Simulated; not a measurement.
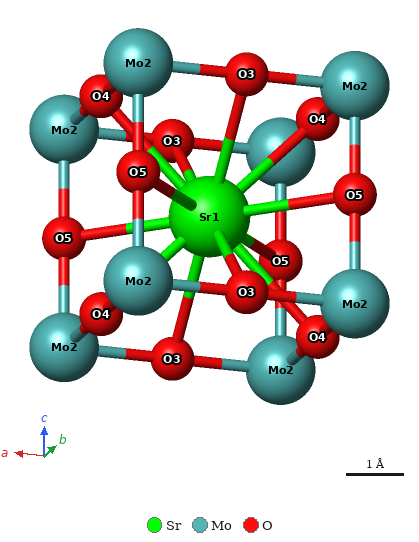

The input geometry (ball-and-stick view of the cell of the calculation, seen at an oblique angle; atoms are numbered from 1 in the order of the input).

## Run report: SrMoO$_{3}$, single-point calculation

- system: SrMoO$_{3}$ (5 atoms in the cell)
- method: DFT PBE+U, scalar-relativistic, plane waves, PAW, Ueff = 4.38 eV on Mo d, spin-polarised

The structure derives from a Materials Project entry. Figures and captions count atoms from 1; the log counts them from 0 in places.

Input file:
```yaml
crystal:
  lattice:
    - [4.080579, 0.0, 0.0]
    - [0.0, 4.080579, 0.0]
    - [0.0, 0.0, 4.080579]
  atoms:
    - { symbol: Sr, position: [0.5, 0.5, 0.5] }
    - { symbol: Mo, position: [0.0, 0.0, 0.0], spin: 1.0 }
    - { symbol: O, position: [0.5, 0.0, 0.0] }
    - { symbol: O, position: [0.0, 0.5, 0.0] }
    - { symbol: O, position: [0.0, 0.0, 0.5] }
basis:
  ecutwfc: 420
kpoints:
  mp_grid: { grid: [4, 4, 4] }
hamiltonian:
  xc: pbe
  hubbard: { sites: [{ species: Mo, l: d, u_eff: 4.38 }] }
scf:
  occupations: { method: gaussian, width: 0.1 }
  lower_state_search: "off"
output:
  forces: true
  stress: true
  eigenvalues: true
  populations: true
magnetization:
  spin_polarized: true
```

Launch command:
```bash
dft run input.yaml --threads 2 --pin off --max-ram 5120MiB --backend cpu --events-out ev --progress --plain --runs-dir out
```

Output:
```
Sr: projections on atomic orbitals take those of the free atom [Ar 3d10] 4s2 4p6 5s2, of charge +0.00 (hamiltonian.pseudopotentials.projection_atoms); the dataset's partial waves leave at most 2.8e-6 of an orbital's norm unspanned inside its sphere
Mo: projections on atomic orbitals take those of the free atom [Ar 3d10] 4s2 4p6 4d5 5s1, of charge +0.00 (hamiltonian.pseudopotentials.projection_atoms); the dataset's partial waves leave at most 6.0e-6 of an orbital's norm unspanned inside its sphere
O: projections on atomic orbitals take those of the free atom [He] 2s2 2p4, of charge +0.00 (hamiltonian.pseudopotentials.projection_atoms); the dataset's partial waves leave at most 1.9e-8 of an orbital's norm unspanned inside its sphere
Engine: dft, aarch64-unknown-linux-gnu
Pseudopotentials: kind: paw
Pseudopotential: Sr, paw, valence charge 10, recommended cutoff 420 eV (normal), Sr.paw
Pseudopotential: Mo, paw, valence charge 14, recommended cutoff 420 eV (normal), Mo.paw
Pseudopotential: O, paw, valence charge 6, recommended cutoff 420 eV (normal), O.paw
Functional definition: PBE
  parameter kappa = 0.804
  parameter beta = 0.06672455060314922
  exchange = pbe_x(kappa = kappa, mu = beta*pi^2/3)
  correlation = pbe_c(beta = beta)
Crystal: 5 atoms, lattice volume = 67.946 Å³
Basis set: ecut = 420 eV, 1357 PW (Γ), exchange–correlation on 60×60×60 points (8 copies of the dense FFT grid, shifted against one another)
Bands: 27, of which v1, the nominal top of the filled ones, is band 21 counted from 1 (20 counted from 0)
Symmetry: 48 space group operations
Space group: Pm-3m (ITA 221), of the structure as read, at distance tolerance 4.1e-5 Å
Magnetic group: BNS 221.92 (UNI 1594), of the structure as read, at distance tolerance 4.1e-5 Å
k-points: 10 of 64
Non-local potential: Sr, projectors of the file, l = 0: 3, l = 1: 2, l = 2: 2
Non-local potential: Mo, projectors of the file, l = 0: 3, l = 1: 2, l = 2: 2, l = 3: 1
Non-local potential: O, projectors of the file, l = 0: 2, l = 1: 2, l = 2: 1
PAW form: soft (Blöchl's): semilocal exchange-correlation on the pseudo side does not see the compensation charge
PAW one-centre angular grid: Sr, 110 points (default); XC on 64 Gauss nodes
PAW one-centre angular grid: Mo, 590 points (default); XC on 64 Gauss nodes
PAW one-centre angular grid: O, 110 points (default); XC on 64 Gauss nodes
Initial density: superposition of atomic densities (chi_scale 0.1, normalization cell, long waves kept (reshape's long-wave potential 0.00 eV rms))
Starting moments: Σ|m| = 1 μB on 1 of 5 sites
Initial wavefunctions: pseudopotential atomic-orbital guess
Functional: x = pbe(κ = 0.804, μ = 0.2195149727645171), c = pbe(β = 0.06672455060314922)
SCF iter   1: F=—  HF=-10203.585625 eV  |F-HF|=—  |Δ(HF+E_count)|=         —  Δρ=4.32e-2 (↑4.17e-2 ↓4.32e-2)  dr2=8.32e0  dr2_m=1.13e-1  M=1.468 μB ∫|m|=1.508 μB  β_m=1.00  ethr=3.10e-3  ⟨swp⟩=7.0  Hψ=2626  notcnv=0
preconditioner: auto → Resta (q_TF=auto, 2.518 Å⁻¹)  ε∞=4.7  [insulator: Δε(μ)=0.263 eV  Ē_g=13.269 eV  σ=0.100 eV  W_gap=0.87  n_scr=18 (ndim 8)  ℏωp=25.5 eV  f_vac=0.000  D(μ)=0.86/eV (n_scr^D=0)  ε∞_Penn≈4.7]
spin=Collinear: Resta preconditioning applied to the charge; magnetization (m = ρ↑ − ρ↓) channel mixes plain (no charge-response kernel on spin).
SCF iter   2: F=—  HF=-10202.575053 eV  |F-HF|=—  |Δ(HF+E_count)|=    1.01e0  Δρ=2.76e-2 (↑2.07e-2 ↓2.76e-2)  dr2=2.32e0  dr2_m=2.87e-2  M=1.628 μB ∫|m|=1.686 μB  β_m=1.00  ethr=3.10e-3  ⟨swp⟩=2.8  Hψ=1117  notcnv=0  defer=17
SCF iter   3: F=—  HF=-10202.176037 eV  |F-HF|=—  |Δ(HF+E_count)|=   3.99e-1  Δρ=1.26e-2 (↑1.26e-2 ↓1.23e-2)  dr2=3.01e-1  dr2_m=1.77e-2  M=1.762 μB ∫|m|=1.826 μB  β_m=1.00  ethr=3.10e-3  ⟨swp⟩=3.4  Hψ=1095  notcnv=0  defer=17
SCF iter   4: F=—  HF=-10202.276256 eV  |F-HF|=—  |Δ(HF+E_count)|=   1.00e-1  Δρ=1.01e-2 (↑1.01e-2 ↓6.32e-3)  dr2=7.21e-2  dr2_m=2.11e-2  M=1.998 μB ∫|m|=2.058 μB  β_m=1.00  ethr=7.17e-4  ⟨swp⟩=3.1  Hψ=1136  notcnv=0  defer=21
SCF iter   5: F=—  HF=-10202.373546 eV  |F-HF|=—  |Δ(HF+E_count)|=   9.73e-2  Δρ=3.90e-3 (↑3.26e-3 ↓3.90e-3)  dr2=2.13e-2  dr2_m=1.17e-3  M=2.000 μB ∫|m|=2.072 μB  β_m=1.00  ethr=1.72e-4  ⟨swp⟩=2.9  Hψ=934  notcnv=0  defer=21
SCF iter   6: F=—  HF=-10202.442459 eV  |F-HF|=—  |Δ(HF+E_count)|=   6.89e-2  Δρ=2.74e-3 (↑2.74e-3 ↓1.52e-3)  dr2=7.76e-3  dr2_m=4.51e-4  M=2.000 μB ∫|m|=2.083 μB  β_m=0.30  ethr=5.07e-5  ⟨swp⟩=2.1  Hψ=1013  notcnv=0  defer=21
Mixer restart at iter 6: flushing history
spin-set hold released at iteration 6 (site moments contracting): the magnetisation degrees of freedom join the quasi-Newton model from the next iteration; the mixer history was flushed
SCF iter   7: F=—  HF=-10202.476913 eV  |F-HF|=—  |Δ(HF+E_count)|=   3.45e-2  Δρ=1.47e-3 (↑1.47e-3 ↓1.04e-3)  dr2=5.74e-4  dr2_m=7.13e-4  M=2.000 μB ∫|m|=2.090 μB  β_m=0.65  ethr=1.85e-5  ⟨swp⟩=1.9  Hψ=728  notcnv=0  defer=21
SCF iter   8: F=—  HF=-10202.523038 eV  |F-HF|=—  |Δ(HF+E_count)|=   4.61e-2  Δρ=2.59e-3 (↑2.59e-3 ↓9.19e-4)  dr2=5.65e-3  dr2_m=7.61e-4  M=2.000 μB ∫|m|=2.132 μB  β_m=0.60  ethr=1.37e-6  ⟨swp⟩=2.6  Hψ=995  notcnv=0  defer=21
SCF iter   9: F=—  HF=-10202.523459 eV  |F-HF|=—  |Δ(HF+E_count)|=   4.21e-4  Δρ=6.89e-4 (↑6.73e-4 ↓6.89e-4)  dr2=1.80e-5  dr2_m=2.82e-4  M=2.000 μB ∫|m|=2.151 μB  β_m=0.80  ethr=1.37e-6  ⟨swp⟩=2.6  Hψ=1021  notcnv=0  defer=21
SCF iter  10: F=—  HF=-10202.523711 eV  |F-HF|=—  |Δ(HF+E_count)|=   2.52e-4  Δρ=1.22e-4 (↑7.76e-5 ↓1.22e-4)  dr2=1.98e-6  dr2_m=5.95e-6  M=2.000 μB ∫|m|=2.164 μB  β_m=0.90  ethr=4.28e-8  ⟨swp⟩=2.8  Hψ=1044  notcnv=0  defer=21
SCF iter  11: F=—  HF=-10202.523717 eV  |F-HF|=—  |Δ(HF+E_count)|=   5.53e-6  Δρ=2.11e-5 (↑2.11e-5 ↓1.70e-5)  dr2=3.74e-8  dr2_m=2.06e-7  M=2.000 μB ∫|m|=2.167 μB  β_m=0.95  ethr=2.38e-10  ⟨swp⟩=8.8  Hψ=3136  notcnv=0
SCF iter  12: F=-10202.523717 eV  HF=-10202.523717 eV  |F-HF|=1.47e-9  |Δ(HF+E_count)|=   2.12e-7  Δρ=1.97e-6 (↑1.47e-6 ↓1.97e-6)  dr2=1.63e-9  dr2_m=1.42e-9  M=2.000 μB ∫|m|=2.168 μB  ethr=8.91e-11  ⟨swp⟩=4.6  Hψ=1781  notcnv=0
SCF 1 converged in 12 iterations: F = -10202.523717 eV  dr2 = 1.63e-9
  greatest PAW one-centre occupation: 0.998 electrons in one spin orbital (limit 2), on the Mo atom at site 1 (counted from 0), in its partial waves of l = 0
```

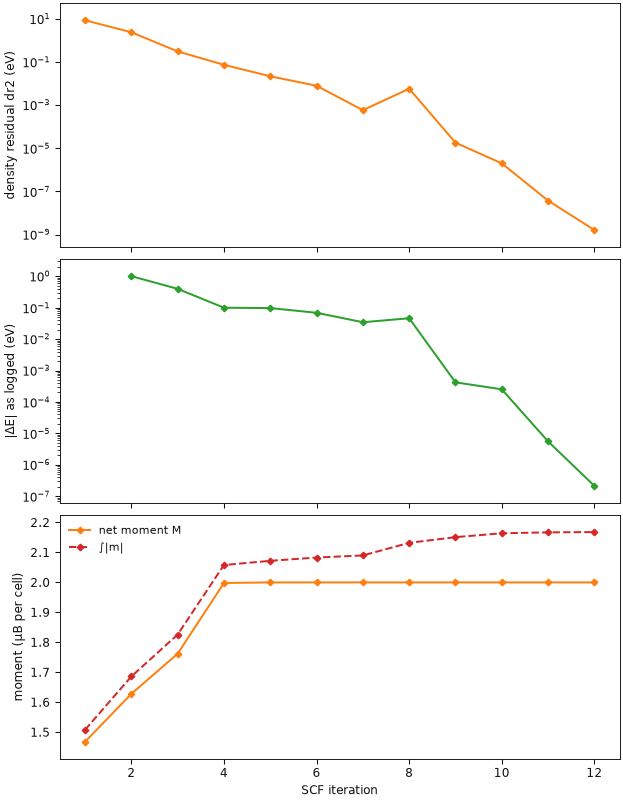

Convergence of the self-consistent field: density residual dr2, size of the energy change and magnetic moment against the SCF iteration. The residual comes down, with one marked jump up, by a factor of about 10, at step 8. The net moment goes from 1.5 to 2.0 μB per cell.

```
SCF converged after 12 iterations
Magnetization: 2.0000 μB (22.0000 up, 20.0000 down)
Absolute magnetization: 2.1680 μB (∫|ρ↑−ρ↓|, with the PAW one-centre terms)
Spin contamination: 0.0918 ħ² per cell (⟨S²⟩ above its minimum at these occupations)
Per-site moments (μB) at R_I (Å): [(0.00628696195525323, 1.1902295963528111), (1.2237910201177677, 0.84161941875), (-0.022084206996598115, 0.84161941875), (-0.02208420699659831, 0.84161941875), (-0.022084206996598063, 0.84161941875)]
Free energy (F): -10202.523717 eV
Harris-Foulkes:  -10202.523717 eV  (|F-HF|=1.47e-9)
Internal energy: -10202.511730 eV  (E = F + TS)
E sigma→0 (E₀):  -10202.517724 eV
Entropy (-TS):   -0.011987 eV (-2.397 meV/atom)
Fermi energy:    11.621232 eV
--- Per-component energies (eV) ---
  E_band       = -219.163668
  E_kinetic    = 1207.917449
  E_local      = -2767.554338  (includes V_loc(G=0)·N_el)
  E_nonlocal   = 487.362270
  E_hartree    = 909.189471
  E_xc         = -577.917022
  E_vxc        = -673.082058  (∫ρ·V_xc dr)
  E_hubbard    = 3.793978  (on-site DFT+U / exact-exchange correction)
  E_vhub       = -1.793502  (the Hubbard potential's part of the band-sum identity)
  E_paw        = -6369.310364  (= ΣΔE_a)
  E_vpaw       = -290.401168  (= ΣTr[D̂ρ^β])
  E_aug_tail   = 0.007474  (compensation charges beyond the density's cutoff)
  E_ewald      = -3096.000648
  E_smearing   = -0.011987  (= −TS)
  E_closure    = 0.000000  (closes the sum)
  Σ components = -10202.523717   (vs F -10202.523717, Δ=0.00e0)
--- Forces (eV/Å), atoms counted from 1 ---
  atom   1  Sr     0.00000000    -0.00000000     0.00000000
  atom   2  Mo    -0.00000000     0.00000000     0.00000000
  atom   3  O     -0.00000000    -0.00000000    -0.00000000
  atom   4  O      0.00000000     0.00000000     0.00000000
  atom   5  O      0.00000000    -0.00000000     0.00000000
  max |Σ_I F_I| component: 3.54e-29 eV/Å
--- Stress (GPa, compression-positive) ---
       -3.488439       0.000000       0.000000
        0.000000      -3.488439      -0.000000
        0.000000       0.000000      -3.488439
  P = ⅓ Tr σ = -3.4884 GPa (-34.884 kbar)
--- Band table (eV; the first three rows and the last of 20) ---
  k-point 0 ↑: bands = ["-51.2370", "-25.3708", "-25.3708", "-25.3708", "-23.5095", "-7.4505", "-6.6686", "-6.6686", "-5.4681", "-5.4681", "-5.4681", "7.0525", "7.0525", "7.0525", "8.2533", "8.2533", "8.2533", "8.5677", "8.5677", "8.5677", "9.0581", "9.0581", "9.0581", "13.7706", "13.7706", "14.5723", "14.9085"]
  k-point 1 ↑: bands = ["-51.2365", "-25.3953", "-25.3697", "-25.3697", "-23.5019", "-7.4876", "-6.6579", "-6.5443", "-5.4605", "-5.4605", "-5.2302", "5.9672", "6.5764", "6.5764", "7.3014", "7.3014", "7.8810", "8.2239", "8.3069", "8.8436", "8.8436", "10.5068", "10.5068", "13.7846", "15.1307", "15.6446", "15.6839"]
  k-point 2 ↑: bands = ["-51.2352", "-25.4202", "-25.3687", "-25.3687", "-23.4943", "-7.5919", "-6.6472", "-6.2759", "-5.4527", "-5.4527", "-5.0413", "4.8461", "6.1065", "6.1065", "7.1143", "7.1143", "7.3138", "7.9264", "8.3620", "8.7870", "8.7870", "11.5918", "11.5918", "13.7975", "16.1308", "16.3907", "16.4840"]
  k-point 9 ↓: bands = ["-49.9300", "-23.9853", "-23.9853", "-23.9853", "-23.4749", "-6.2597", "-6.2597", "-6.2597", "-5.6067", "-5.6067", "-5.6067", "5.1437", "5.1908", "5.1908", "6.3343", "6.3343", "6.3343", "9.5816", "9.5816", "9.5816", "15.6534", "15.6534", "15.6534", "16.0659", "16.0659", "16.0659", "18.6116"]
Occupation matrices written to [file]
--- Löwdin populations: 5 sites ---
  site symbol       q [e]    m [muB]
     0     Sr      8.2650     0.0097
     1     Mo     12.7029     2.0349
     2      O      6.8891    -0.0320
     3      O      6.8891    -0.0320
     4      O      6.8891    -0.0320
  spilling = 0.008688 (of n_electrons = 42.000000)
```

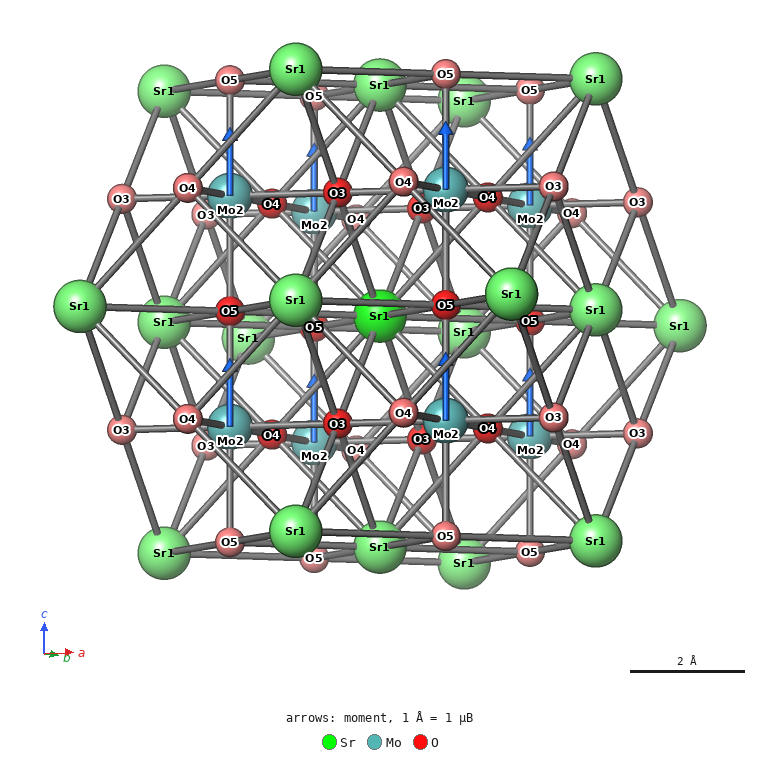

Magnetic moments of the sites as blue arrows (ball-and-stick view of the cell of the calculation, seen at an oblique angle; neighbours outside the cell are drawn fainter; atoms are numbered from 1 in the order of the input); small moments hardly show. The run is collinear, so the axis drawn is arbitrary. Site moments: Mo2 (1.22 μB). They are counted near the atoms and needn't add up to the moment of the cell.

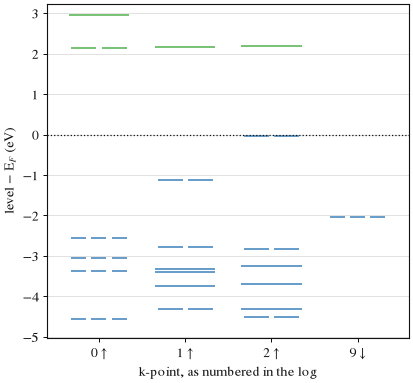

Kohn–Sham levels near the Fermi level (dotted) at the few k-points that the log prints; levels within 0.02 eV of each other stand side by side. The system is metallic on the full mesh.

Summary:

| quantity | value |
| --- | --- |
| outcome | converged |
| space group (tolerance 0.01 Å) | Pm-3m (221) |
| electrons treated | 42 |
| free energy | −10202.5237 eV |
| Fermi energy | 11.621 eV |
| gap on the k-point mesh | none (metallic) |
| net moment of the cell | 2.00 μB |
| integrated absolute moment | 2.17 μB |
| pressure | −3.49 GPa |
| largest force (length of the vector) | under 0.001 eV/Å |
| hardware | 2 threads of Arm Neoverse V2, 24 GiB of memory available, shared host |
| wall time | 2.5 s (CPU time 4.7 s) |
| peak memory | 0.35 GiB |

Remarks:

The electronic state found may not be the lowest one.
